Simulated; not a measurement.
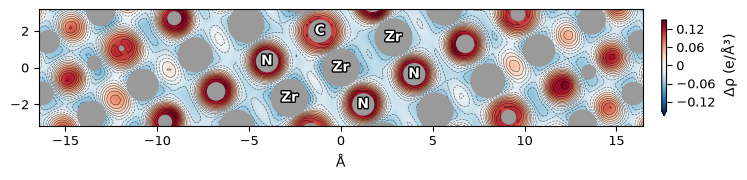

*Zr₄CN₃. Deformation density (self-consistent density less superposed neutral spherical atoms): a map on the (111) plane of the conventional cell, with grey discs over the atomic cores. Cores are masked to 1.0 Å (Zr), 0.6 Å (C) and 0.6 Å (N).*

Space group R-3m. The cell comes from a database of computed structures, not from a measurement.

Computed with DFT r2SCAN, scalar-relativistic, plane waves, PAW.

In a PAW calculation such maps are meaningful between the atoms, not at the nuclei.

Read the map: where is density gained and where lost?

N–Zr (2.30 Å): Δρ is +0.02 e/Å³ at the midpoint (close to a masked core, so read it with care).
- C–Zr (2.30 Å): Δρ is +0.04 e/Å³ at the midpoint (close to a masked core, so read it with care).
- Zr–Zr (3.23 Å): Δρ is −0.03 e/Å³ at the midpoint.
- Over the whole cell, outside the masked cores, the largest gain lies at the edge of the masked core of N, and the largest loss lies at the edge of the masked core of Zr.
- The rearranged charge, half the integral of |Δρ|, is about 0.28 e an atom.
- Bader charges: Zr +2.01, C −2.16 and N −1.96 e.

The run took 110 s on 2 threads of AMD EPYC 7R43 64-Core Processor (Zen 3), on a shared host, peak memory 1.2 GiB.
